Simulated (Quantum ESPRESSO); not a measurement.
# Li2O (Fm-3m): a mode Grüneisen parameter, worked out

Aim: the Grüneisen parameter and the pressure coefficient of an optical mode of Li2O (Fm-3m).

Calculated with Quantum ESPRESSO 7.5; DFT LDA, scalar-relativistic, plane waves, PseudoDojo norm-conserving pseudopotentials.

**1. Set-up**

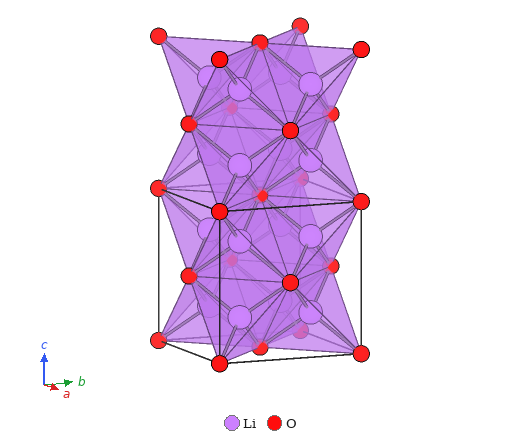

The cell as given, slightly off an axis (lithium purple, oxygen red). 1×1×2 cells are drawn. This picture shows the conventional cell, with its axes. Some periodic images of atoms are drawn too.

Structure file:

```cif
data_structure
_symmetry_space_group_name_H-M 'Fm-3m'
_symmetry_Int_Tables_number 225
_cell_length_a 4.4911
_cell_length_b 4.4911
_cell_length_c 4.4911
_cell_angle_alpha 90.000
_cell_angle_beta 90.000
_cell_angle_gamma 90.000
_cell_volume 90.58
loop_
_atom_site_label
_atom_site_type_symbol
_atom_site_symmetry_multiplicity
_atom_site_Wyckoff_symbol
_atom_site_fract_x
_atom_site_fract_y
_atom_site_fract_z
_atom_site_occupancy
Li1 Li 8 c 0.75000 0.25000 0.75000 1
O1 O 4 a 0.00000 0.00000 0.00000 1
```

This is the cell after its relaxation at this level of theory, not the database cell from which that began.

**2. Runs at several volumes**

The relaxed cell is scaled uniformly; in this structure symmetry fixes all atoms, so nothing has to be relaxed anew. Each volume gets a ground state and a response at Γ. The mode followed is the highest one without the macroscopic field, of symmetry T2g; longitudinal polar modes lie higher. Cutoff 92 Ry, k mesh 8×8×8.

From the response at V/V₀ = 0.97:

The log of the run:

```text
[banners, grids, parts of the stress and lines that vanish by symmetry left out]
Program PHONON v.7.5
     Reading xml data from directory:

[...]
Exchange-correlation= PW
                           (   1   4   0   0   0   0   0)
[...]
kinetic-energy cut-off    =      92.0000  Ry
     charge density cut-off    =     368.0000  Ry
     convergence threshold     =      1.0E-18
[...]
Exchange-correlation= PW
                           (   1   4   0   0   0   0   0)
[...]
q = (   0.0000000   0.0000000   0.0000000 )
     49 Sym.Ops. (with q -> -q+G )
     G cutoff =  328.9564  (  17573 G-vectors)     FFT grid: ( 40, 40, 40)
     number of k points=    29
[...]
Mode symmetry, O_h (m-3m)  point group:
[...]
Dielectric constant
[...]
End of electric fields calculation
          Dielectric constant in cartesian axis
          (       2.892204858      -0.000000000      -0.000000000 )
          (      -0.000000000       2.892204858       0.000000000 )
          (      -0.000000000       0.000000000       2.892204858 )
          Effective charges (d Force / dE) in cartesian axis without acoustic sum rule applied (asr)
           atom    1  Li    Mean Z*:        0.88394
      Ex  (        0.88394        0.00000       -0.00000 )
      Ey  (        0.00000        0.88394       -0.00000 )
      Ez  (       -0.00000       -0.00000        0.88394 )
           atom    2  Li    Mean Z*:        0.88394
      Ex  (        0.88394       -0.00000        0.00000 )
      Ey  (       -0.00000        0.88394        0.00000 )
      Ez  (        0.00000        0.00000        0.88394 )
           atom    3  O     Mean Z*:       -1.76747
      Ex  (       -1.76747       -0.00000       -0.00000 )
      Ey  (       -0.00000       -1.76747        0.00000 )
      Ez  (       -0.00000        0.00000       -1.76747 )
          Effective charges Sum: Mean:        0.00040
[...]
Effective charges (d Force / dE) in cartesian axis with asr applied:
           atom    1  Li    Mean Z*:        0.88380
[...]
atom    2  Li    Mean Z*:        0.88380
[...]
atom    3  O     Mean Z*:       -1.76761
[...]
Representation #   1 modes #   1   2   3
[...]
End of self-consistent calculation
     Convergence has been achieved
     Representation #   2 modes #   4   5   6
[...]
End of self-consistent calculation
     Convergence has been achieved
     Representation #   3 modes #   7   8   9
[...]
End of self-consistent calculation
     Convergence has been achieved
[...]
Dielectric constant in cartesian axis
          (       2.892204858      -0.000000000      -0.000000000 )
          (      -0.000000000       2.892204858       0.000000000 )
          (      -0.000000000       0.000000000       2.892204858 )
          Effective charges (d Force / dE) in cartesian axis without acoustic sum rule applied (asr)
           atom    1  Li    Mean Z*:        0.88394
      Ex  (        0.88394        0.00000       -0.00000 )
      Ey  (        0.00000        0.88394       -0.00000 )
      Ez  (       -0.00000       -0.00000        0.88394 )
           atom    2  Li    Mean Z*:        0.88394
      Ex  (        0.88394       -0.00000        0.00000 )
      Ey  (       -0.00000        0.88394        0.00000 )
      Ez  (        0.00000        0.00000        0.88394 )
           atom    3  O     Mean Z*:       -1.76747
      Ex  (       -1.76747       -0.00000       -0.00000 )
      Ey  (       -0.00000       -1.76747        0.00000 )
      Ez  (       -0.00000        0.00000       -1.76747 )
          Effective charges Sum: Mean:        0.00040
[...]
Effective charges (d Force / dE) in cartesian axis with asr applied:
           atom    1  Li    Mean Z*:        0.88380
[...]
atom    2  Li    Mean Z*:        0.88380
[...]
atom    3  O     Mean Z*:       -1.76761
[...]
q = (    0.000000000   0.000000000   0.000000000 )
[...]
freq (    1) =       0.082483 [THz] =       2.751326 [cm-1]
     freq (    2) =       0.082483 [THz] =       2.751326 [cm-1]
     freq (    3) =       0.082483 [THz] =       2.751326 [cm-1]
     freq (    4) =      15.236908 [THz] =     508.248527 [cm-1]
     freq (    5) =      15.236908 [THz] =     508.248527 [cm-1]
     freq (    6) =      15.236908 [THz] =     508.248527 [cm-1]
     freq (    7) =      17.461634 [THz] =     582.457399 [cm-1]
     freq (    8) =      17.461634 [THz] =     582.457399 [cm-1]
     freq (    9) =      17.461634 [THz] =     582.457399 [cm-1]
[...]
Mode symmetry, O_h (m-3m)  point group:
     freq (   1-   3) =          2.8  [cm-1]   --> T_1u G_15  G_4- I
     freq (   4-   6) =        508.2  [cm-1]   --> T_1u G_15  G_4- I
     freq (   7-   9) =        582.5  [cm-1]   --> T_2g G_25' G_5+ R

   JOB DONE.
```

One volume, V/V₀ = 1, is held back as a test.

| V/V₀ | volume (Å³/atom) | pressure (GPa) | ω (cm⁻¹) |
| --- | --- | --- | --- |
| 0.97 | 7.322 | 3.05 | 582.46 |
| 1 | 7.549 | 0.00 | held back |
| 1.03 | 7.775 | -2.63 | 544.36 |

**3. The fit**

The mode Grüneisen parameter is γ = −d ln ω / d ln V.

| ln(V/V₀) | ln ω |
| --- | --- |
| -0.0305 | 6.3673 |
| 0.0296 | 6.2996 |

A straight line through these points has the slope -1.127, so γ = 1.13; at V/V₀ = 1 it predicts ω = exp(6.3329 + 0.0000) = 562.80 cm⁻¹.

A parabola of pressure against ln V through V/V₀ = 0.97, 1 and 1.03 gives the bulk modulus B = −dP/d ln V = 94 GPa at V₀. With ω₀ from the fitted line the pressure coefficient follows as dω/dP = γ ω₀ / B = 1.13 × 562.8 / 94 = 6.72 cm⁻¹/GPa.

**4. The run that was held back**

The log of the run:

```text
[banners, grids, parts of the stress and lines that vanish by symmetry left out]
[banner, memory and clock lines left out]
Program PHONON v.7.5

[...]
Exchange-correlation= PW
                           (   1   4   0   0   0   0   0)
[...]
(   8 q-points):
[...]
kinetic-energy cut-off    =      92.0000  Ry
     charge density cut-off    =     368.0000  Ry
     convergence threshold     =      1.0E-18
[...]
Exchange-correlation= PW
                           (   1   4   0   0   0   0   0)
[...]
q = (   0.0000000   0.0000000   0.0000000 )
     49 Sym.Ops. (with q -> -q+G )
     G cutoff =  335.7045  (  18149 G-vectors)     FFT grid: ( 40, 40, 40)
     number of k points=    29
[...]
Mode symmetry, O_h (m-3m)  point group:
[...]
Dielectric constant
[...]
End of electric fields calculation
          Dielectric constant in cartesian axis
          (       2.896851366      -0.000000000      -0.000000000 )
          (      -0.000000000       2.896851366      -0.000000000 )
          (      -0.000000000      -0.000000000       2.896851366 )
          Effective charges (d Force / dE) in cartesian axis without acoustic sum rule applied (asr)
           atom    1  Li    Mean Z*:        0.88901
      Ex  (        0.88901       -0.00000       -0.00000 )
      Ey  (       -0.00000        0.88901        0.00000 )
      Ez  (       -0.00000        0.00000        0.88901 )
           atom    2  Li    Mean Z*:        0.88901
      Ex  (        0.88901       -0.00000       -0.00000 )
      Ey  (       -0.00000        0.88901        0.00000 )
[...]
freq (   1-   1) =        264.0  [cm-1]   --> B_1u X_2' M_2'
     freq (   2-   3) =        307.6  [cm-1]   --> E_g  X_5  M_5
     freq (   4-   5) =        386.3  [cm-1]   --> E_u  X_5' M_5'
     freq (   6-   6) =        488.7  [cm-1]   --> A_2u X_4' M_4'
     freq (   7-   8) =        619.8  [cm-1]   --> E_u  X_5' M_5'
     freq (   9-   9) =        756.8  [cm-1]   --> A_1g X_1  M_1
[...]
Mode symmetry, D_2d (-42m) point group:
[...]
Convergence has been achieved
[...]
Convergence has been achieved
[...]
Convergence has been achieved
     Representation #   4 mode #   4
[...]
Convergence has been achieved
     Representation #   5 mode #   5
[...]
Convergence has been achieved
     Representation #   6 modes #   6   7
[...]
End of self-consistent calculation
     Convergence has been achieved
     Representation #   7 modes #   8   9
[...]
End of self-consistent calculation
     Convergence has been achieved
[...]
q = (   -0.353553391  -0.707106781   0.000000000 )
[...]
freq (    1) =       8.450240 [THz] =     281.869667 [cm-1]
     freq (    2) =       8.728996 [THz] =     291.167975 [cm-1]
     freq (    3) =      11.859944 [THz] =     395.605161 [cm-1]
     freq (    4) =      13.282107 [THz] =     443.043405 [cm-1]
[...]
freq (    8) =      20.137954 [THz] =     671.729852 [cm-1]
     freq (    9) =      20.654849 [THz] =     688.971600 [cm-1]
[...]
Mode symmetry, D_2d (-42m) point group:
     freq (   1-   1) =        281.9  [cm-1]   --> B_1  X_2  W_1'
     freq (   2-   2) =        291.2  [cm-1]   --> A_2  X_4  W_2'
     freq (   3-   3) =        395.6  [cm-1]   --> B_2  X_3  W_2
     freq (   4-   5) =        443.0  [cm-1]   --> E    X_5  W_3
     freq (   6-   7) =        490.7  [cm-1]   --> E    X_5  W_3
     freq (   8-   8) =        671.7  [cm-1]   --> B_2  X_3  W_2
     freq (   9-   9) =        689.0  [cm-1]   --> A_1  X_1  W_1
```

It gives 562.82 cm⁻¹ against the predicted 562.80 cm⁻¹, a miss of 0.02 cm⁻¹.

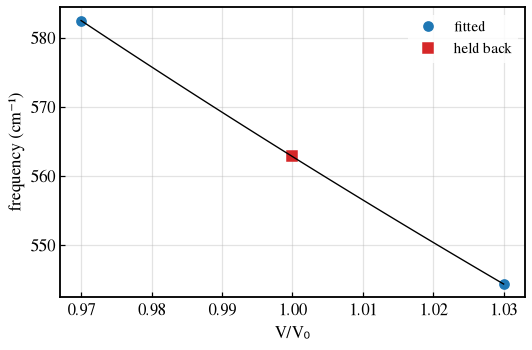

Frequency against volume, with the power-law fit.

**5. Results**

```json
{
  "mode Grüneisen parameter": "1.127",
  "bulk modulus": "94.5 GPa",
  "pressure coefficient": "6.72 cm⁻¹/GPa"
}
```

What this shows: The highest optical mode of Li2O (Fm-3m) without the LO-TO term stiffens by 6.72 cm⁻¹ a GPa near the relaxed volume, with γ = 1.13. The power law meets all 3 runs within 0.01 %. Such a coefficient turns a measured shift of this mode into a hydrostatic stress; uniaxial or biaxial stress splits the mode and needs deformation potentials. These are harmonic values at zero temperature for the structure held cubic, which a run at Γ can't show to be stable; the bulk modulus rests on three points.

Measured cost of this study's runs, whether or not they are used above (LDA, Li2O, 3 atoms, k-mesh 8×8×8, cutoff 92 Ry), all on 4 MPI ranks of Arm Neoverse V1, shared host:

| program | run | q-mesh | runs | wall time |
| --- | --- | --- | --- | --- |
| Quantum ESPRESSO's pw.x | SCF | – | 3 | 3.7 to 4.2 s each |
| Quantum ESPRESSO's ph.x | phonons by linear response | 4×4×4 | 1 | 28 min |
| Quantum ESPRESSO's ph.x | phonons by linear response | – | 2 | 63 to 66 s each |

Each time is that of one step. Some steps read the files of earlier runs, which need not all be listed here.

[Host names and launcher messages were left out of these logs when they were recorded.]

[Logs are printed without paths, hosts, clocks, repeated set-up lines and the standing remarks that a program may print on its own settings, such as how far it seeks lower states.]

[Hosts, paths, dates, database ids (printed as entryN), source tags and the programs' standing remarks are cut or masked in the printed files.]
